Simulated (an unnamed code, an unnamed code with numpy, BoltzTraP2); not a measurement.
## KLuS2: gap and masses at several levels of theory

Aim: how much do the gap and the masses of KLuS2 depend on the level of theory, and what does each level cost?

Program: the unnamed code. Level of theory: DFT PBEsol, scalar-relativistic, plane waves, PAW, in the first sound run; inputs show where later runs differ. Results are calculated unless marked as measured.

### 1. Set-up

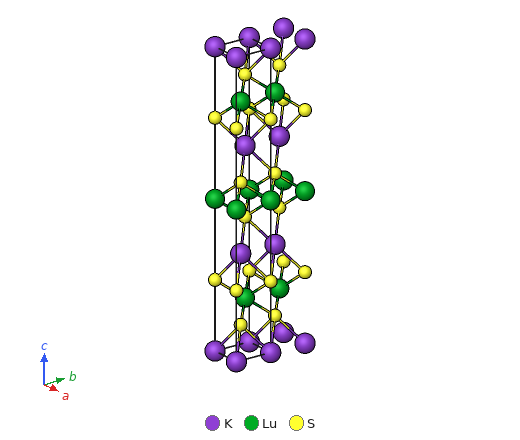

Start, viewed slightly off an axis; potassium purple, lutetium green, sulfur yellow. 1×2×1 cells are drawn. This picture shows the conventional cell, with its axes. Bonds to atoms that aren't drawn are left out. Some periodic images of atoms are drawn too.

### 2. Run at the given cell

The cell keeps its given size, so that the results do not carry the functional's error in volume. The ions relax in it.

input.yaml reads:

```yaml
crystal:
  lattice:
    - [1.9745, 1.139978, 7.290333]
    - [-1.9745, 1.139978, 7.290333]
    - [0.0, -2.279956, 7.290333]
  atoms:
    - { symbol: K, position: [1.0, 0.0, 0.0] }
    - { symbol: Lu, position: [0.5, 0.5, 0.5] }
    - { symbol: S, position: [0.23369, 0.23369, 0.23369] }
    - { symbol: S, position: [0.76631, 0.76631, 0.76631] }
kpoints:
  mp_grid: { grid: [9, 9, 9] }
hamiltonian:
  xc: pbesol
scf:
  occupations: { method: gaussian, width: 0.02 }
output:
  forces: true
  stress: true
  eigenvalues: true
  populations: true
  write_density: true
  write_potential: true
  elf: true
  volumetric_format: npy
relax:
  adjacent_minimum: "off"
  f_tol: 0.001
  max_steps: 60
```

Run with:

```
$ dft run input.yaml --threads 2 --pin off --max-ram 5120MiB --backend cpu --events-out ev --progress --plain --runs-dir out
```

Numbers of over 12 decimals in the logs are rounded to 6 here.

What it wrote:

```text
[...]
atoms:
    - { symbol: K, position: [1.000000, 0.0, 0.0] }
    - { symbol: Lu, position: [0.5, 0.5, 0.5] }
    - { symbol: S, position: [0.232645, 0.232645, 0.232645] }
    - { symbol: S, position: [0.767355, 0.767355, 0.767355] }
--- Löwdin populations: 4 sites ---
  site symbol       q [e]
     0      K      8.2651
     1     Lu     24.4349
     2      S      6.5798
     3      S      6.5798
  spilling = 0.003053 (of n_electrons = 46.000000)
[key lines of the parts left out:]
SCF converged after 4 iterations
Free energy (F): -17904.837125 eV
Fermi energy:    8.089046 eV
P = ⅓ Tr σ = -1.2946 GPa (-12.946 kbar)
```

It took 21 s on 2 threads of Intel Xeon Platinum 8488C (Sapphire Rapids), shared host; peak memory 0.56 GiB.

The steps of the relaxation:

```
step  energy less that of the first step (eV)  largest force component (eV/Å)
   1                                   0.0000                          0.2000
   2                                   0.0007                          0.2150
   3                                  -0.0046                          0.0001
   4                                  -0.0046                          0.0001
```

Relaxation step 2 was tried and not accepted.

Forces are held to the 12 operations that the run works with; a distortion that breaks them can't arise in this run.

The atoms that moved most (Å):

```csv
atom,dx,dy,dz,length
S4,0.000,0.000,0.023,0.023
S3,0.000,0.000,-0.023,0.023
```

Final coordinates:

```xyz
4
Lattice="1.9745 1.1400 7.2903 -1.9745 1.1400 7.2903 0.0000 -2.2800 7.2903" Properties=species:S:1:pos:R:3 pbc="T T T"
K     1.9745    1.1400    7.2903
Lu    0.0000    0.0000   10.9355
S     0.0000    0.0000    5.0882
S     0.0000    0.0000   16.7828
```

This step gave:

```yaml
free_energy: -17904.8371 eV
pressure: -1.295 GPa
energy_per_atom: -4476.2093 eV
volume_per_atom: 24.61 Å³
vbm_k: 0, 0, 0
cbm_k: 0.1111, -0.4444, -0.4444
gap_on_the_ground_state_mesh: 2.223 eV
direct_gap_on_the_ground_state_mesh: 3.069 eV
```

The relaxation ends 1.1 meV an atom lower, with a largest force component of 1.3e-4 eV/Å.

### 3. Curvature at the band edges

The curvature is taken from levels at small steps around each extremum, in 13 directions and at two step lengths.

input.yaml reads:

```yaml
crystal:
  lattice:
    - [1.9744999078, 1.1399780533, 7.290333]
    - [-1.9744999078, 1.1399780533, 7.290333]
    - [0.0, -2.2799561065, 7.290333]
  atoms:
    - { symbol: K, position: [1.0, 0.0, 0.0] }
    - { symbol: Lu, position: [0.5, 0.5, 0.5] }
    - { symbol: S, position: [0.23264479, 0.23264479, 0.23264479] }
    - { symbol: S, position: [0.76735521, 0.76735521, 0.76735521] }
kpoints:
  mp_grid: { grid: [9, 9, 9] }
hamiltonian:
  xc: pbesol
scf:
  occupations: { method: gaussian, width: 0.01 }
  n_extra_bands: 10
output:
  eigenvalues: true
  eigenstates:
    kpoints:
      - [0.0, -0.5, -0.5]
      - [0.002514011, -0.502514011, -0.5]
      - [0.001451465, -0.498548535, -0.50290293]
      - [0.00928234, -0.49071766, -0.49071766]
      - [0.002804015, -0.500751334, -0.502052682]
      - [0.000751334, -0.502804015, -0.497947318]
      - [0.00834128, -0.495214069, -0.493436394]
      - [-0.004785931, -0.50834128, -0.506563606]
      [... 98 more points cut here ...]
checkpoint:
  read: start.run
  write: ck
  compress: false
  write_wavefunctions: false
  write_every: 100000
```

What it wrote:

```text
Warning: checkpoint.read: basis.xc_grid differs: saved 2, current 1 (points along each axis for each point of the dense box; where the key is left out runs that use forces, runs that use the stress, dielectric runs by a finite field, finite-displacement phonons, runs of phonons.displacement_patterns under a GGA or a meta-GGA, phonons by method: dfpt, dielectric runs by the response, runs on support functions, runs on [...]
[...]
--- Band table (eV; the first three rows and the last of 85) ---
  k-point 0: bands = [... 19 lower, 5.1919, 6.6474, 6.9777, 6.9777, 10.4142, 10.6115, 10.6115, 10.6535, ... 6 higher]
  k-point 1: bands = [... 19 lower, 5.2380, 6.3710, 6.6903, 6.8041, 10.4410, 10.6884, 10.8979, 11.1648, ... 6 higher]
  k-point 2: bands = [... 19 lower, 5.3418, 5.3723, 6.4536, 6.6020, 10.0950, 11.2198, 11.5165, 11.9059, ... 6 higher]
  k-point 84: bands = [... 19 lower, 5.2736, 6.1641, 6.4012, 6.7292, 10.3385, 10.9363, 11.0460, 11.7861, ... 6 higher]
[key lines of the parts left out:]
SCF converged after 2 iterations
Free energy (F): -17904.837168 eV
Fermi energy:    8.089127 eV
```

Run time: 7.6 s. Hardware: 2 threads; peak memory 0.55 GiB.

Numbers from this step:

- free energy: -17904.8372 eV
- gap: 2.194 eV
- least direct gap at the extrema: 3.062 eV

Principal masses from central differences at 0.008 and 0.03 1/Å; none where several bands meet, where no mass tensor could be fitted or where the gap at the point is too small for a parabola. Band extrema:

```
      band  point  k1    k2    k3  valleys in the zone  degeneracy  E - E_VBM (eV)  direct gap there (eV)  m1 (m_e)  m2 (m_e)  m3 (m_e)  DOS mass of one valley (m_e)  conductivity mass (m_e)  non-parabolicity (1/eV)
conduction      F   0  -0.5  -0.5                    3           1           2.194                  3.062     0.288     0.527      1.93                         0.664                     0.51                        -
   valence      Γ   0     0     0                    1           2               0                  3.437         -         -         -                             -                        -                        -
```

The refined gap is 2.194 eV, 29 meV under the value on the ground-state mesh, which misses an extremum. Spin–orbit coupling is left out, and with these heavy atoms it can move the edges and change the masses.

### 4. Self-consistent run, r2SCAN

The same cell under r2SCAN, with the cutoff that its files recommend.

This step: DFT r2SCAN, scalar-relativistic, plane waves, PAW (unnamed code).

input.yaml, the sections that differ from step 3:

```yaml
hamiltonian:
  xc: r2scan
scf:
  occupations: { method: gaussian, width: 0.01 }
output:
  forces: true
  stress: true
  eigenvalues: true
  populations: true
# crystal, kpoints: as in step 3
# checkpoint: removed
```

What it wrote:

```text
[...]
Crystal: 4 atoms, lattice volume = 98.458 Å³
Basis set: ecut = 500 eV, 2499 PW (Γ), FFT grids on a1−a3, a2−a3, a3, exchange–correlation on 120×120×240 points (64 copies of the dense FFT grid, shifted against one another)
Bands: 28, of which v1, the nominal top of the filled ones, is band 23 counted from 1 (22 counted from 0)
Symmetry: 12 space group operations
[...]
k-point 2: bands = [... 19 lower, 5.1448, 5.2428, 6.2808, 6.4333, 10.4632, 11.6750, 11.8889, 12.3317, ... 1 higher]
  k-point 84: bands = [... 19 lower, 5.0815, 6.0304, 6.2477, 6.5565, 10.7054, 11.2922, 11.4619, 12.2348, ... 1 higher]
--- Löwdin populations: 4 sites ---
  site symbol       q [e]
     0      K      8.2516
     1     Lu     24.3288
     2      S      6.6439
     3      S      6.6439
  spilling = 0.002866 (of n_electrons = 46.000000)
[key lines of the parts left out:]
SCF converged after 7 iterations
Free energy (F): -18106.383057 eV
Fermi energy:    8.165669 eV
P = ⅓ Tr σ = 0.3662 GPa (3.662 kbar)
```

Elapsed: 11 s, on 2 threads; peak memory 0.81 GiB.

Numbers from this step:

```
free energy                         : -18106.3831 eV
pressure                            : 0.3662 GPa
energy per atom                     : -4526.5958 eV
gap on the ground-state mesh        : 2.740 eV
direct gap on the ground-state mesh : 3.589 eV
```

At this level the gap is 2.74 eV on the k-mesh of the self-consistent run, which can miss the band edges.

### 5. Curvature at the band edges, r2SCAN

The geometry of step 3 again, with the functional and the cutoff changed.

input.yaml, the sections that differ from step 4:

```yaml
scf:
  occupations: { method: gaussian, width: 0.01 }
  n_extra_bands: 10
output:
  eigenvalues: true
  eigenstates:
    kpoints:
      - [0.0, -0.5, -0.5]
      - [0.002514011, -0.502514011, -0.5]
      - [0.001451465, -0.498548535, -0.50290293]
      - [0.00928234, -0.49071766, -0.49071766]
      - [0.002804015, -0.500751334, -0.502052682]
      - [0.000751334, -0.502804015, -0.497947318]
      - [0.00834128, -0.495214069, -0.493436394]
      - [-0.004785931, -0.50834128, -0.506563606]
      [... 98 more points cut here ...]
checkpoint:
  read: start.run
  write: ck
  compress: false
  write_wavefunctions: false
  write_every: 100000
# crystal, kpoints, hamiltonian: as in step 4
```

Total energies of two functionals don't compare. The cutoff isn't typed and follows the default for these files.

What it wrote:

```text
[...]
Crystal: 4 atoms, lattice volume = 98.458 Å³
Basis set: ecut = 500 eV, 2499 PW (Γ), FFT grids on a1−a3, a2−a3, a3, exchange–correlation on 120×120×240 points (64 copies of the dense FFT grid, shifted against one another)
Bands: 33, of which v1, the nominal top of the filled ones, is band 23 counted from 1 (22 counted from 0)
[... 1 set-up line as in the run before ...]
[...]
k-points: 85 of 729
[...]
--- Band table (eV; the first three rows and the last of 85) ---
  k-point 0: bands = [... 19 lower, 5.0021, 6.4793, 6.7959, 6.7959, 10.9108, 10.9628, 10.9628, 11.1789, ... 6 higher]
  k-point 1: bands = [... 19 lower, 5.0458, 6.2296, 6.5203, 6.6284, 10.8095, 11.1312, 11.2519, 11.6797, ... 6 higher]
  k-point 2: bands = [... 19 lower, 5.1448, 5.2428, 6.2808, 6.4333, 10.4632, 11.6750, 11.8889, 12.3317, ... 6 higher]
  k-point 84: bands = [... 19 lower, 5.0815, 6.0304, 6.2477, 6.5565, 10.7054, 11.2922, 11.4619, 12.2348, ... 6 higher]
[key lines of the parts left out:]
SCF converged after 2 iterations
Free energy (F): -18106.383057 eV
Fermi energy:    8.165669 eV
```

Elapsed: 13 s, on 2 threads; peak memory 0.77 GiB.

Numbers from this step:

- gap: 2.709 eV
- least direct gap at the extrema: 3.595 eV

Principal masses from central differences at 0.008 and 0.03 1/Å; none where several bands meet, where no mass tensor could be fitted or where the gap at the point is too small for a parabola. Band extrema:

```
      band  point  k1    k2    k3  valleys in the zone  degeneracy  E - E_VBM (eV)  direct gap there (eV)  m1 (m_e)  m2 (m_e)  m3 (m_e)  DOS mass of one valley (m_e)  conductivity mass (m_e)  non-parabolicity (1/eV)
conduction      F   0  -0.5  -0.5                    3           1           2.709                  3.595     0.302      0.52       1.8                         0.657                    0.518                        -
   valence      Γ   0     0     0                    1           2               0                  4.115         -         -         -                             -                        -                        -
```

The gap goes from 2.19 eV at the first level to 2.71 eV.

### 6. Ground state, LDA

This step: DFT LDA, scalar-relativistic, plane waves, PAW (unnamed code).

input.yaml, the sections that differ from step 5:

```yaml
hamiltonian:
  xc: lda
scf:
  occupations: { method: gaussian, width: 0.01 }
output:
  forces: true
  stress: true
  eigenvalues: true
  populations: true
# crystal, kpoints: as in step 5
# checkpoint: removed
```

What it wrote:

```text
[...]
Crystal: 4 atoms, lattice volume = 98.458 Å³
Basis set: ecut = 420 eV, 1975 PW (Γ), FFT grids on a1−a3, a2−a3, a3
Bands: 28, of which v1, the nominal top of the filled ones, is band 23 counted from 1 (22 counted from 0)
[... 1 set-up line as in the run before ...]
[...]
k-points: 85 of 729
[...]
k-point 2: bands = [... 19 lower, 5.1688, 5.1867, 6.2859, 6.4338, 9.8346, 10.8904, 11.2371, 11.6277, ... 1 higher]
  k-point 84: bands = [... 19 lower, 5.0995, 5.9702, 6.2288, 6.5620, 10.0687, 10.6619, 10.7733, 11.4698, ... 1 higher]
--- Löwdin populations: 4 sites ---
  site symbol       q [e]
     0      K      8.2712
     1     Lu     24.4603
     2      S      6.5629
     3      S      6.5629
  spilling = 0.003100 (of n_electrons = 46.000000)
[key lines of the parts left out:]
SCF converged after 8 iterations
Free energy (F): -17735.950794 eV
Fermi energy:    7.877991 eV
P = ⅓ Tr σ = -3.4595 GPa (-34.595 kbar)
```

It took 5.7 s on 2 threads; peak memory 0.56 GiB; 11 s of CPU time.

This step gave:

```
free energy                         : -17735.9508 eV
pressure                            : -3.459 GPa
energy per atom                     : -4433.9877 eV
gap on the ground-state mesh        : 2.124 eV
direct gap on the ground-state mesh : 2.971 eV
```

Against step 4 (now LDA and cutoff 420 eV), the gap on the ground-state mesh goes from 2.74 to 2.12 eV and the direct gap on the ground-state mesh goes from 3.59 eV to 2.97 eV.

### 7. Effective masses, LDA

The geometry of step 5 again, with the functional and the cutoff changed.

input.yaml, the sections that differ from step 6:

```yaml
scf:
  occupations: { method: gaussian, width: 0.01 }
  n_extra_bands: 10
output:
  eigenvalues: true
  eigenstates:
    kpoints:
      - [0.0, -0.5, -0.5]
      - [0.002514011, -0.502514011, -0.5]
      - [0.001451465, -0.498548535, -0.50290293]
      - [0.00928234, -0.49071766, -0.49071766]
      - [0.002804015, -0.500751334, -0.502052682]
      - [0.000751334, -0.502804015, -0.497947318]
      - [0.00834128, -0.495214069, -0.493436394]
      - [-0.004785931, -0.50834128, -0.506563606]
      [... 98 more points cut here ...]
checkpoint:
  read: start.run
  write: ck
  compress: false
  write_wavefunctions: false
  write_every: 100000
# crystal, kpoints, hamiltonian: as in step 6
```

What it wrote:

```text
[...]
Crystal: 4 atoms, lattice volume = 98.458 Å³
Basis set: ecut = 420 eV, 1975 PW (Γ), FFT grids on a1−a3, a2−a3, a3
Bands: 33, of which v1, the nominal top of the filled ones, is band 23 counted from 1 (22 counted from 0)
[... 1 set-up line as in the run before ...]
[...]
k-points: 85 of 729
[...]
--- Band table (eV; the first three rows and the last of 85) ---
  k-point 0: bands = [... 19 lower, 5.0161, 6.4806, 6.8160, 6.8160, 10.0692, 10.3376, 10.3376, 10.3732, ... 6 higher]
  k-point 1: bands = [... 19 lower, 5.0631, 6.1962, 6.5230, 6.6394, 10.1729, 10.3472, 10.6240, 10.8911, ... 6 higher]
  k-point 2: bands = [... 19 lower, 5.1688, 5.1867, 6.2859, 6.4339, 9.8346, 10.8904, 11.2371, 11.6277, ... 6 higher]
  k-point 84: bands = [... 19 lower, 5.0996, 5.9702, 6.2288, 6.5621, 10.0687, 10.6619, 10.7733, 11.4698, ... 6 higher]
[key lines of the parts left out:]
SCF converged after 2 iterations
Free energy (F): -17735.950794 eV
Fermi energy:    7.878005 eV
```

The job ended after 7.6 s (2 threads; peak memory 0.54 GiB).

Numbers from this step:

```
gap                             : 2.096 eV
least direct gap at the extrema : 2.961 eV
```

Principal masses from central differences at 0.008 and 0.03 1/Å; none where several bands meet, where no mass tensor could be fitted or where the gap at the point is too small for a parabola. Band extrema:

| band | point | k1 | k2 | k3 | valleys in the zone | degeneracy | E - E_VBM (eV) | direct gap there (eV) | m1 (m_e) | m2 (m_e) | m3 (m_e) | DOS mass of one valley (m_e) | conductivity mass (m_e) | non-parabolicity (1/eV) |
| --- | --- | --- | --- | --- | --- | --- | --- | --- | --- | --- | --- | --- | --- | --- |
| conduction | F | 0 | -0.5 | -0.5 | 3 | 1 | 2.096 | 2.961 | 0.287 | 0.512 | 1.95 | 0.659 | 0.504 | - |
| valence | Γ | 0 | 0 | 0 | 1 | 2 | 0 | 3.253 | - | - | - | - | - | - |

The gap goes from 2.19 eV at the first level to 2.10 eV.

### 8. The levels side by side

This step: a comparison of the levels above (unnamed code with numpy post-processing).

Conductivity masses. Electrons: from the curvature at the edge. Holes: thermal values at 300 K, over all valleys and branches. CPU times add up the ground-state, band and mass runs of each level on shared hosts; where the first level's ground state is a relaxation, they do not compare like with like.

```csv
level,gap (eV),VBM,CBM,electron conductivity mass (mₑ),hole conductivity mass (mₑ),CPU (s)
"PBEsol, PAW",2.194,Γ,F,0.51,0.77,107
"r2SCAN, PAW",2.709,Γ,F,0.518,0.815,127
"LDA, PAW",2.096,Γ,F,0.504,0.753,74
```

### 9. Outcome

| Item | Value |
| --- | --- |
| PBEsol, PAW | gap 2.19 eV, Γ to F, electron conductivity mass 0.51 mₑ |
| r2SCAN, PAW | gap 2.71 eV, Γ to F, electron conductivity mass 0.518 mₑ |
| LDA, PAW | gap 2.10 eV, Γ to F, electron conductivity mass 0.504 mₑ |

What this shows: The electron mass moves less than the gap (0.50 to 0.52 mₑ), so the choice among these levels matters little for it. At the common cell the levels leave pressures from -3.5 to 0.4 GPa; each relaxed on its own would give another gap. Every level here is semilocal, and such functionals tend to give gaps that are too small, so their spread is no measure of the error. All levels share one cell, so the differences come from the level of theory, with the cutoffs and files that go with it.

[Launcher and loader lines and one remark on files are left out of these logs.]

[Logs are printed without paths, hosts, clocks, repeated set-up lines and the standing remarks that a program may print on its own settings, such as how far it seeks lower states.]

[Hosts, paths, dates, database ids (printed as entryN), source tags and the programs' standing remarks are cut or masked in the printed files.]
